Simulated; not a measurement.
## Pt17AsSe36: geometry relaxation (part 1 of 4)

System: Pt17AsSe36 (defect cell, 54 atoms in the cell).
Method: DFT PBE, scalar-relativistic, plane waves, PAW, spin-polarised.

The structure derives from an entry of the Crystallography Open Database.

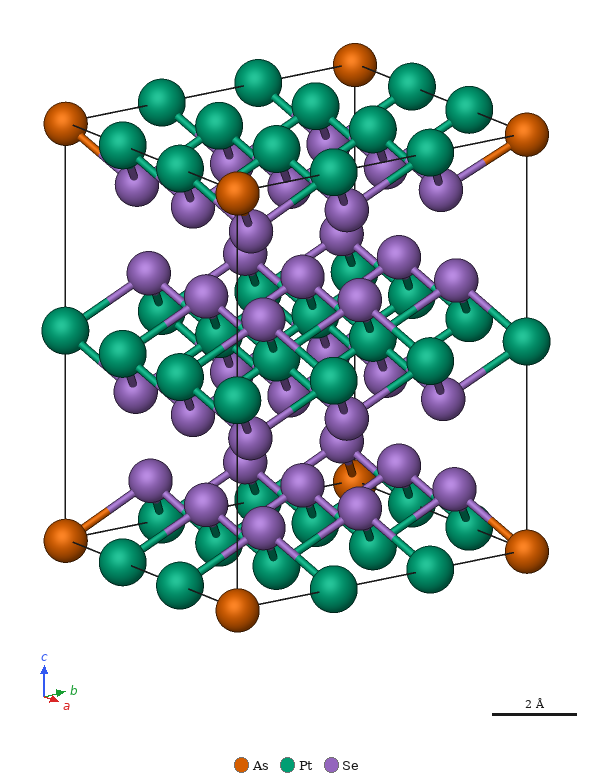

**Figure 1.** The starting structure (ball-and-stick view of the cell of the calculation, seen slightly off an axis). An atom can appear more than once, as a periodic image. Near neighbours in the periodic cell (some may lie outside the picture): As has 6 Se at 2.49 to 2.54 Å; Pt has 6 Se at 2.45 to 2.56 Å; Se has 1 As at 2.49 to 2.54 Å and 2 Pt at 2.45 to 2.56 Å; Se has 3 Pt at 2.49 Å.

The input
```yaml
crystal:
  lattice:
    - [11.172, 0.0, 0.0]
    - [-5.586, 9.675236, 0.0]
    - [0.0, 0.0, 10.124]
  atoms:
    - { symbol: As, position: [-4.86239e-05, 0.001104002, -0.0041768824], spin: 0.5 }
    - { symbol: Pt, position: [0.0, 0.0, 0.5] }
    - { symbol: Pt, position: [0.0, 0.333333, 0.0] }
    - { symbol: Pt, position: [0.0, 0.333333, 0.5] }
    - { symbol: Pt, position: [0.0, 0.666667, 0.0] }
    - { symbol: Pt, position: [0.0, 0.666667, 0.5] }
    - { symbol: Pt, position: [0.333333, 0.0, 0.0] }
    - { symbol: Pt, position: [0.333333, 0.0, 0.5] }
    - { symbol: Pt, position: [0.333333, 0.333333, 0.0] }
    - { symbol: Pt, position: [0.333333, 0.333333, 0.5] }
    - { symbol: Pt, position: [0.333333, 0.666667, 0.0] }
    - { symbol: Pt, position: [0.333333, 0.666667, 0.5] }
    - { symbol: Pt, position: [0.666667, 0.0, 0.0] }
    - { symbol: Pt, position: [0.666667, 0.0, 0.5] }
    - { symbol: Pt, position: [0.666667, 0.333333, 0.0] }
    - { symbol: Pt, position: [0.666667, 0.333333, 0.5] }
    - { symbol: Pt, position: [0.666667, 0.666667, 0.0] }
    - { symbol: Pt, position: [0.666667, 0.666667, 0.5] }
    - { symbol: Se, position: [0.118232677, 0.224130071, 0.1281660557], spin: 0.5 }
    - { symbol: Se, position: [0.111111, 0.222222, 0.625] }
    - { symbol: Se, position: [0.111111, 0.555556, 0.125] }
    - { symbol: Se, position: [0.111111, 0.555556, 0.625] }
    - { symbol: Se, position: [0.1104559727, 0.8897589128, 0.1276880965], spin: 0.5 }
    - { symbol: Se, position: [0.111111, 0.888889, 0.625] }
    - { symbol: Se, position: [0.444444, 0.222222, 0.125] }
    - { symbol: Se, position: [0.444444, 0.222222, 0.625] }
    - { symbol: Se, position: [0.444444, 0.555556, 0.125] }
    - { symbol: Se, position: [0.444444, 0.555556, 0.625] }
    - { symbol: Se, position: [0.444444, 0.888889, 0.125] }
    - { symbol: Se, position: [0.444444, 0.888889, 0.625] }
    - { symbol: Se, position: [0.777778, 0.222222, 0.125] }
    - { symbol: Se, position: [0.777778, 0.222222, 0.625] }
    - { symbol: Se, position: [0.777778, 0.555556, 0.125] }
    - { symbol: Se, position: [0.777778, 0.555556, 0.625] }
    - { symbol: Se, position: [0.7740260591, 0.8848128167, 0.124028651], spin: 0.5 }
    - { symbol: Se, position: [0.777778, 0.888889, 0.625] }
    - { symbol: Se, position: [0.222222, 0.111111, 0.375] }
    - { symbol: Se, position: [0.2220706975, 0.1153956288, 0.8709442674], spin: 0.5 }
    - { symbol: Se, position: [0.222222, 0.444444, 0.375] }
    - { symbol: Se, position: [0.222222, 0.444444, 0.875] }
    - { symbol: Se, position: [0.222222, 0.777778, 0.375] }
    - { symbol: Se, position: [0.222222, 0.777778, 0.875] }
    - { symbol: Se, position: [0.555556, 0.111111, 0.375] }
    - { symbol: Se, position: [0.555556, 0.111111, 0.875] }
    - { symbol: Se, position: [0.555556, 0.444444, 0.375] }
    - { symbol: Se, position: [0.555556, 0.444444, 0.875] }
    - { symbol: Se, position: [0.555556, 0.777778, 0.375] }
    - { symbol: Se, position: [0.555556, 0.777778, 0.875] }
    - { symbol: Se, position: [0.888889, 0.111111, 0.375] }
    - { symbol: Se, position: [0.8891192499, 0.1133233787, 0.8708591267], spin: 0.5 }
    - { symbol: Se, position: [0.888889, 0.444444, 0.375] }
    - { symbol: Se, position: [0.888889, 0.444444, 0.875] }
    - { symbol: Se, position: [0.888889, 0.777778, 0.375] }
    - { symbol: Se, position: [0.8844355151, 0.7724832255, 0.876448911], spin: 0.5 }
magnetization:
  spin_polarized: true
basis:
  ecutwfc: 420
  fft_grid_basis: typed
kpoints:
  mp_grid: { grid: [3, 3, 1] }
hamiltonian:
  xc: pbe
  pseudopotentials: { kind: paw }
scf:
  occupations: { method: gaussian, width: 0.05 }
output:
  forces: true
  stress: false
  eigenvalues: false
  bader: false
  write_density: false
  volumetric_format: npy
  populations: true
relax:
  adjacent_minimum: "off"
  max_steps: 30
  f_tol: 0.05
```

Run on 8 threads of Arm Neoverse V2, 24 GiB of memory available, shared host.

Launch command:
```bash
dft run input.yaml --threads 8 --pin off --max-ram 16384MiB --backend cpu --events-out ev --progress --plain --runs-dir out
```

Output
```
settings of this run that can trade accuracy for cost: output.eigenvalues: false. Do not mix this run's numbers with those of runs without the same settings; the input reference describes each key
Engine: dft, aarch64-unknown-linux-gnu
Pseudopotentials: kind: paw
Pseudopotential: As, paw, valence charge 15, recommended cutoff 420 eV (normal), As.paw
Pseudopotential: Pt, paw, valence charge 18, recommended cutoff 420 eV (normal), Pt.paw
Pseudopotential: Se, paw, valence charge 16, recommended cutoff 420 eV (normal), Se.paw
Functional definition: PBE
  parameter kappa = 0.804
  parameter beta = 0.06672455060314922
  exchange = pbe_x(kappa = kappa, mu = beta*pi^2/3)
  correlation = pbe_c(beta = beta)
Crystal: 54 atoms, lattice volume = 1094.321 Å³
Basis set: ecut = 420 eV, 21339 PW (Γ), exchange–correlation on 150×150×144 points (8 copies of the dense FFT grid, shifted against one another)
Bands: 541, of which v1, the nominal top of the filled ones, is band 449 counted from 1 (448 counted from 0)
Symmetry: 1 space group operations
Space group: P1 (ITA 1), of the structure as read, at distance tolerance 1.0e-4 Å
Magnetic group: BNS 1.1 (UNI 1), of the structure as read, at distance tolerance 1.0e-4 Å
k-points: 5 of 9 (time reversal used)
Non-local potential: As, projectors of the file, l = 0: 2, l = 1: 2, l = 2: 3, l = 3: 1
Non-local potential: Pt, projectors of the file, l = 0: 3, l = 1: 2, l = 2: 2, l = 3: 1
Non-local potential: Se, projectors of the file, l = 0: 2, l = 1: 2, l = 2: 3, l = 3: 1
PAW form: soft (Blöchl's): semilocal exchange-correlation on the pseudo side does not see the compensation charge
PAW one-centre angular grid: As, 590 points (default); XC on 64 Gauss nodes
PAW one-centre angular grid: Pt, 590 points (default); XC on 64 Gauss nodes
PAW one-centre angular grid: Se, 590 points (default); XC on 64 Gauss nodes
Initial density: superposition of atomic densities (chi_scale 0.1, normalization cell)
Starting moments: Σ|m| = 3.5 μB on 7 of 54 sites
Initial wavefunctions: pseudopotential atomic-orbital guess
Functional: x = pbe(κ = 0.804, μ = 0.2195149727645171), c = pbe(β = 0.06672455060314922)
SCF iter   1: F=—  HF=-414661.632646 eV  |F-HF|=—  |Δ(HF+E_count)|=         —  Δρ=3.90e-2 (↑3.88e-2 ↓3.90e-2)  dr2=6.86e1  dr2_m=1.19e-1  M=0.994 μB ∫|m|=1.582 μB  β_m=0.30  ethr=3.10e-3  ⟨swp⟩=5.2  Hψ=17679  notcnv=0  defer=160
Mixer restart at iter 1: flushing history
preconditioner: auto → Resta (q_TF=auto, 2.639 Å⁻¹)  ε∞=5.8  [insulator: Δε(μ)=0.106 eV  Ē_g=10.160 eV  σ=0.050 eV  W_gap=0.87  n_scr=332 (ndim 8)  ℏωp=22.2 eV  f_vac=0.017  D(μ)=1.56/eV (n_scr^D=0)  ε∞_Penn≈5.8]
spin=Collinear: Resta preconditioning applied to the charge; magnetization (m = ρ↑ − ρ↓) channel mixes plain (no charge-response kernel on spin).
SCF iter   2: F=—  HF=-414652.088832 eV  |F-HF|=—  |Δ(HF+E_count)|=    9.54e0  Δρ=1.90e-2 (↑1.86e-2 ↓1.90e-2)  dr2=8.64e0  dr2_m=6.61e-2  M=1.004 μB ∫|m|=1.517 μB  β_m=0.38  ethr=3.10e-3  ⟨swp⟩=2.0  Hψ=7619  notcnv=0  defer=796
preconditioner: auto → Kerker (q_TF=auto, 2.639 Å⁻¹)  [metal: Δε(μ)=0.020 eV  Ē_g=10.252 eV  σ=0.050 eV  W_gap=0.23  n_scr=332 (ndim 8)  ℏωp=22.2 eV  f_vac=0.018  D(μ)=7.53/eV (n_scr^D=20)]
spin=Collinear: Kerker preconditioning applied to the charge; magnetization (m = ρ↑ − ρ↓) channel mixes plain (no charge-response kernel on spin).
SCF iter   3: F=—  HF=-414651.721495 eV  |F-HF|=—  |Δ(HF+E_count)|=   3.67e-1  Δρ=8.85e-3 (↑8.60e-3 ↓8.85e-3)  dr2=1.48e0  dr2_m=2.59e-2  M=0.832 μB ∫|m|=1.229 μB  β_m=0.69  ethr=9.63e-4  ⟨swp⟩=2.0  Hψ=6898  notcnv=0  defer=796
SCF iter   4: F=—  HF=-414652.132575 eV  |F-HF|=—  |Δ(HF+E_count)|=   4.11e-1  Δρ=1.84e-3 (↑1.53e-3 ↓1.84e-3)  dr2=2.70e-1  dr2_m=2.24e-3  M=0.431 μB ∫|m|=0.641 μB  β_m=0.72  ethr=1.65e-4  ⟨swp⟩=2.2  Hψ=6331  notcnv=0  defer=822
SCF iter   5: F=—  HF=-414652.113236 eV  |F-HF|=—  |Δ(HF+E_count)|=         —  Δρ=8.10e-4 (↑6.87e-4 ↓8.10e-4)  dr2=7.28e-2  dr2_m=1.32e-3  M=0.205 μB ∫|m|=0.306 μB  β_m=0.72  ethr=3.01e-5  ⟨swp⟩=2.1  Hψ=7647  notcnv=0  defer=822
SCF iter   6: F=—  HF=-414652.112726 eV  |F-HF|=—  |Δ(HF+E_count)|=   5.10e-4  Δρ=4.60e-4 (↑4.60e-4 ↓4.18e-4)  dr2=1.69e-2  dr2_m=3.63e-4  M=0.125 μB ∫|m|=0.183 μB  β_m=0.86  ethr=8.12e-6  ⟨swp⟩=1.5  Hψ=5443  notcnv=0  defer=822
SCF iter   7: F=—  HF=-414652.122062 eV  |F-HF|=—  |Δ(HF+E_count)|=   9.34e-3  Δρ=2.15e-4 (↑2.15e-4 ↓1.84e-4)  dr2=3.99e-3  dr2_m=4.48e-5  M=0.045 μB ∫|m|=0.065 μB  β_m=0.93  ethr=1.88e-6  ⟨swp⟩=2.0  Hψ=7356  notcnv=0  defer=822
SCF iter   8: F=—  HF=-414652.122557 eV  |F-HF|=—  |Δ(HF+E_count)|=   4.95e-4  Δρ=7.97e-5 (↑7.97e-5 ↓6.90e-5)  dr2=7.12e-4  dr2_m=7.92e-6  M=0.019 μB ∫|m|=0.027 μB  β_m=0.95  ethr=4.45e-7  ⟨swp⟩=2.0  Hψ=9100  notcnv=0  defer=822
SCF iter   9: F=—  HF=-414652.122575 eV  |F-HF|=—  |Δ(HF+E_count)|=   1.83e-5  Δρ=5.17e-5 (↑4.61e-5 ↓5.17e-5)  dr2=3.01e-4  dr2_m=5.77e-7  M=0.005 μB ∫|m|=0.007 μB  β_m=0.80  ethr=7.93e-8  ⟨swp⟩=2.0  Hψ=9222  notcnv=0  defer=822
SCF iter  10: F=—  HF=-414652.122560 eV  |F-HF|=—  |Δ(HF+E_count)|=   1.47e-5  Δρ=2.28e-5 (↑2.28e-5 ↓2.00e-5)  dr2=6.61e-5  dr2_m=1.08e-7  M=0.001 μB ∫|m|=0.001 μB  β_m=0.90  ethr=3.36e-8  ⟨swp⟩=2.0  Hψ=9216  notcnv=0  defer=822
SCF iter  11: F=-414652.122571 eV  HF=-414652.122584 eV  |F-HF|=1.35e-5  |Δ(HF+E_count)|=   2.38e-5  Δρ=1.27e-5 (↑1.27e-5 ↓1.16e-5)  dr2=1.85e-5  dr2_m=1.55e-8  M=-0.001 μB ∫|m|=0.001 μB  ethr=6.97e-9  ⟨swp⟩=2.0  Hψ=13826  notcnv=0
WARN: the starting moments were not kept: the SCF closed with an absolute magnetisation of 1.1e-3 μB, where they sum to 3.5 μB in size (7 sites). That is at most 0.1 of that sum. Measured as dr2_m measures the in/out step, that magnetisation stands 1.6e-8 eV from none, at or under the dr2_threshold of 6.3e-5 eV: it is no larger than a step whose dr2_m would equal this threshold. The system may hold no moment; this SCF shows only that its start led to no more than that. To try another start: raise the starting moments (crystal.atoms[].spin, magnetization.per_species, magnetization.initial_magnetization, or on a non-collinear deck that types none of these the spinor_matrix: blocks that start its atoms; where the total moment is fixed, keep their sum and leave initial_magnetization as it is; typed ones take the place of any that the run laid by itself, positive ones on a crystal's lanthanoids without a Hubbard term where scf.initial_density.shell_occupations: [] is typed) or, if the notice of its spin-set hold's release reads "site moments contracting" or "site moments show no strong build", lengthen the hold (scf.mixing.spin_hold: { on: { confirm: 4 } }). Each may lead to a state that holds a moment. A second SCF, from the converged charge density, with the starting moments and any scf.initial_density.shell_occupations laid on it anew, would have followed, and was not run: the deck does not ask for one (magnetization.retry_lost_moments is false, the default). To let it run, set magnetization.retry_lost_moments: true and run the deck again, where that key's refused combinations let it; where memory then withholds it, that run's warning says so.
SCF 1 converged in 11 iterations: F = -414652.122571 eV  dr2 = 1.85e-5
  greatest PAW one-centre occupation: 1.000 electrons in one spin orbital (limit 2), on the Pt atom at site 16 (counted from 0), in its partial waves of l = 0
relax step   1: F+E_penalty+E_count = -414652.12257056 eV  Δ(F+E_penalty+E_count) = +0.000e0 eV  max|allowed force component| = 1.622e0 eV/Å  Δτ_max = 0.0000 Å  (11 SCF iters, dr2 threshold 6.25e-5 eV, accepted)
Initial density: handed on by an earlier stage of this run
Starting moments: Σ|m| = 3.5 μB on 7 of 54 sites; this step starts from the density that it was given
Initial wavefunctions: those handed on with the density
iter 1 solved again at ethr=5.92e-5 eV; its pass at ethr=3.10e-3 eV (dr2=5.31e-1 eV) is discarded
SCF iter   1: F=—  HF=-414652.650800 eV  |F-HF|=—  |Δ(HF+E_count)|=         —  Δρ=7.38e-3 (↑7.38e-3 ↓7.03e-3)  dr2=5.41e-1  dr2_m=3.97e-1  M=0.042 μB ∫|m|=0.189 μB  β_m=0.30  ethr=5.92e-5  ⟨swp⟩=1.0  Hψ=18745  notcnv=0  defer=407
preconditioner: auto → Resta (q_TF=auto, 2.639 Å⁻¹)  ε∞=5.9  [insulator: Δε(μ)=0.095 eV  Ē_g=10.059 eV  σ=0.050 eV  W_gap=0.55  n_scr=332 (ndim 8)  ℏωp=22.2 eV  f_vac=0.026  D(μ)=22.06/eV (n_scr^D=132)  ε∞_Penn≈5.9]
spin=Collinear: Resta preconditioning applied to the charge; magnetization (m = ρ↑ − ρ↓) channel mixes plain (no charge-response kernel on spin).
SCF iter   2: F=—  HF=-414652.717632 eV  |F-HF|=—  |Δ(HF+E_count)|=   6.68e-2  Δρ=5.14e-3 (↑5.14e-3 ↓4.97e-3)  dr2=1.49e-1  dr2_m=2.01e-1  M=0.037 μB ∫|m|=0.148 μB  β_m=0.56  ethr=5.92e-5  ⟨swp⟩=1.7  Hψ=5433  notcnv=0  defer=750
SCF iter   3: F=—  HF=-414652.866800 eV  |F-HF|=—  |Δ(HF+E_count)|=   1.49e-1  Δρ=1.30e-3 (↑1.28e-3 ↓1.30e-3)  dr2=3.73e-2  dr2_m=9.80e-3  M=0.019 μB ∫|m|=0.056 μB  β_m=0.58  ethr=1.66e-5  ⟨swp⟩=2.0  Hψ=7574  notcnv=0  defer=841
SCF iter   4: F=—  HF=-414652.878262 eV  |F-HF|=—  |Δ(HF+E_count)|=   1.15e-2  Δρ=3.17e-4 (↑3.01e-4 ↓3.17e-4)  dr2=7.02e-3  dr2_m=2.00e-4  M=0.012 μB ∫|m|=0.024 μB  β_m=0.70  ethr=4.16e-6  ⟨swp⟩=2.0  Hψ=9422  notcnv=0  defer=841
SCF iter   5: F=—  HF=-414652.878238 eV  |F-HF|=—  |Δ(HF+E_count)|=   2.39e-5  Δρ=1.61e-4 (↑1.57e-4 ↓1.61e-4)  dr2=2.09e-3  dr2_m=7.27e-6  M=0.006 μB ∫|m|=0.010 μB  β_m=0.64  ethr=7.82e-7  ⟨swp⟩=2.0  Hψ=7419  notcnv=0  defer=841
SCF iter   6: F=—  HF=-414652.878057 eV  |F-HF|=—  |Δ(HF+E_count)|=   1.81e-4  Δρ=6.25e-5 (↑5.98e-5 ↓6.25e-5)  dr2=2.21e-4  dr2_m=2.92e-6  M=0.004 μB ∫|m|=0.006 μB  β_m=0.81  ethr=2.33e-7  ⟨swp⟩=2.0  Hψ=9262  notcnv=0  defer=841
SCF iter   7: F=—  HF=-414652.878202 eV  |F-HF|=—  |Δ(HF+E_count)|=   1.46e-4  Δρ=2.57e-5 (↑2.52e-5 ↓2.57e-5)  dr2=8.14e-5  dr2_m=2.20e-7  M=0.002 μB ∫|m|=0.002 μB  β_m=0.81  ethr=2.46e-8  ⟨swp⟩=2.0  Hψ=7416  notcnv=0  defer=841
SCF iter   8: F=-414652.878203 eV  HF=-414652.878213 eV  |F-HF|=1.04e-5  |Δ(HF+E_count)|=   1.10e-5  Δρ=1.38e-5 (↑1.38e-5 ↓1.38e-5)  dr2=1.71e-5  dr2_m=2.87e-8  M=0.001 μB ∫|m|=0.001 μB  ethr=9.07e-9  ⟨swp⟩=2.0  Hψ=14642  notcnv=0
the starting moments were not kept: the SCF closed with an absolute magnetisation of 1.1e-3 μB, where they sum to 3.5 μB in size (7 sites). That is at most 0.1 of that sum. Measured as dr2_m measures the in/out step, that magnetisation stands 2.0e-8 eV from none, at or under the dr2_threshold of 1.0e-4 eV: it is no larger than a step whose dr2_m would equal this threshold.
SCF 2 converged in 8 iterations: F = -414652.878203 eV  dr2 = 1.71e-5
  greatest PAW one-centre occupation: 1.000 electrons in one spin orbital (limit 2), on the Pt atom at site 1 (counted from 0), in its partial waves of l = 0
relax step   2: F+E_penalty+E_count = -414652.87820310 eV  Δ(F+E_penalty+E_count) = -7.556e-1 eV  max|allowed force component| = 5.240e-1 eV/Å  Δτ_max = 0.1973 Å  (8 SCF iters, dr2 threshold 1.00e-4 eV, accepted)
SCF iter   1: F=—  HF=-414653.047082 eV  |F-HF|=—  |Δ(HF+E_count)|=         —  Δρ=2.65e-3 (↑2.65e-3 ↓2.61e-3)  dr2=5.74e-2  dr2_m=4.23e-2  M=-0.020 μB ∫|m|=0.057 μB  β_m=0.65  ethr=7.12e-5  ⟨swp⟩=5.0  Hψ=9953  notcnv=0  defer=848
preconditioner: auto → Resta (q_TF=auto, 2.639 Å⁻¹)  ε∞=5.8  [insulator: Δε(μ)=0.101 eV  Ē_g=10.131 eV  σ=0.050 eV  W_gap=0.51  n_scr=332 (ndim 8)  ℏωp=22.2 eV  f_vac=0.028  D(μ)=21.23/eV (n_scr^D=132)  ε∞_Penn≈5.8]
spin=Collinear: Resta preconditioning applied to the charge; magnetization (m = ρ↑ − ρ↓) channel mixes plain (no charge-response kernel on spin).
SCF iter   2: F=—  HF=-414653.063471 eV  |F-HF|=—  |Δ(HF+E_count)|=   1.64e-2  Δρ=1.05e-3 (↑1.04e-3 ↓1.05e-3)  dr2=1.61e-2  dr2_m=5.87e-3  M=-0.011 μB ∫|m|=0.029 μB  β_m=0.58  ethr=6.40e-6  ⟨swp⟩=2.0  Hψ=8157  notcnv=0  defer=848
preconditioner: auto → Kerker (q_TF=auto, 2.278 Å⁻¹)  [metal: Δε(μ)=0.011 eV  Ē_g=10.138 eV  σ=0.050 eV  W_gap=0.12  n_scr=216 (ndim 8)  ℏωp=22.2 eV  f_vac=0.028  D(μ)=21.40/eV (n_scr^D=132)]
spin=Collinear: Kerker preconditioning applied to the charge; magnetization (m = ρ↑ − ρ↓) channel mixes plain (no charge-response kernel on spin).
SCF iter   3: F=—  HF=-414653.065747 eV  |F-HF|=—  |Δ(HF+E_count)|=   2.28e-3  Δρ=4.80e-4 (↑4.75e-4 ↓4.80e-4)  dr2=3.70e-3  dr2_m=1.17e-3  M=-0.007 μB ∫|m|=0.016 μB  β_m=0.67  ethr=1.80e-6  ⟨swp⟩=2.0  Hψ=9402  notcnv=0  defer=848
preconditioner: auto → Resta (q_TF=auto, 2.639 Å⁻¹)  ε∞=5.8  [insulator: Δε(μ)=0.099 eV  Ē_g=10.132 eV  σ=0.050 eV  W_gap=0.52  n_scr=332 (ndim 8)  ℏωp=22.2 eV  f_vac=0.028  D(μ)=21.49/eV (n_scr^D=132)  ε∞_Penn≈5.8]
spin=Collinear: Resta preconditioning applied to the charge; magnetization (m = ρ↑ − ρ↓) channel mixes plain (no charge-response kernel on spin).
SCF iter   4: F=—  HF=-414653.066595 eV  |F-HF|=—  |Δ(HF+E_count)|=   8.48e-4  Δρ=7.73e-5 (↑7.72e-5 ↓7.73e-5)  dr2=3.59e-4  dr2_m=5.58e-6  M=-0.003 μB ∫|m|=0.005 μB  β_m=0.74  ethr=4.13e-7  ⟨swp⟩=2.0  Hψ=8300  notcnv=0  defer=848
SCF iter   5: F=—  HF=-414653.066596 eV  |F-HF|=—  |Δ(HF+E_count)|=   8.07e-7  Δρ=3.72e-5 (↑3.72e-5 ↓3.60e-5)  dr2=1.10e-4  dr2_m=4.70e-7  M=-0.001 μB ∫|m|=0.002 μB  β_m=0.78  ethr=4.00e-8  ⟨swp⟩=2.0  Hψ=7605  notcnv=0  defer=848
SCF iter   6: F=—  HF=-414653.066605 eV  |F-HF|=—  |Δ(HF+E_count)|=   9.16e-6  Δρ=2.09e-5 (↑2.06e-5 ↓2.09e-5)  dr2=4.82e-5  dr2_m=8.35e-8  M=-0.001 μB ∫|m|=0.001 μB  β_m=0.80  ethr=1.23e-8  ⟨swp⟩=2.0  Hψ=9567  notcnv=0  defer=848
SCF iter   7: F=—  HF=-414653.066613 eV  |F-HF|=—  |Δ(HF+E_count)|=   7.94e-6  Δρ=1.19e-5 (↑1.17e-5 ↓1.19e-5)  dr2=2.13e-5  dr2_m=7.15e-9  M=-0.000 μB ∫|m|=0.001 μB  β_m=0.79  ethr=5.37e-9  ⟨swp⟩=2.0  Hψ=5741  notcnv=0  defer=848
SCF iter   8: F=-414653.066612 eV  HF=-414653.066612 eV  |F-HF|=3.11e-7  |Δ(HF+E_count)|=   1.02e-6  Δρ=3.63e-6 (↑3.56e-6 ↓3.63e-6)  dr2=1.10e-6  dr2_m=8.16e-10  M=-0.000 μB ∫|m|=0.000 μB  ethr=1.91e-9  ⟨swp⟩=3.0  Hψ=11717  notcnv=0
the starting moments were not kept: the SCF closed with an absolute magnetisation of 2.4e-4 μB, where they sum to 3.5 μB in size (7 sites). That is at most 0.1 of that sum. Measured as dr2_m measures the in/out step, that magnetisation stands 8.8e-10 eV from none, at or under the dr2_threshold of 1.7e-5 eV: it is no larger than a step whose dr2_m would equal this threshold.
SCF 3 converged in 8 iterations: F = -414653.066612 eV  dr2 = 1.10e-6
```

The run behind this (54 atoms in its input) took 15 min (wall time) on 8 threads of Arm Neoverse V2. The machine was shared, so the time is rough. The program was a development build.
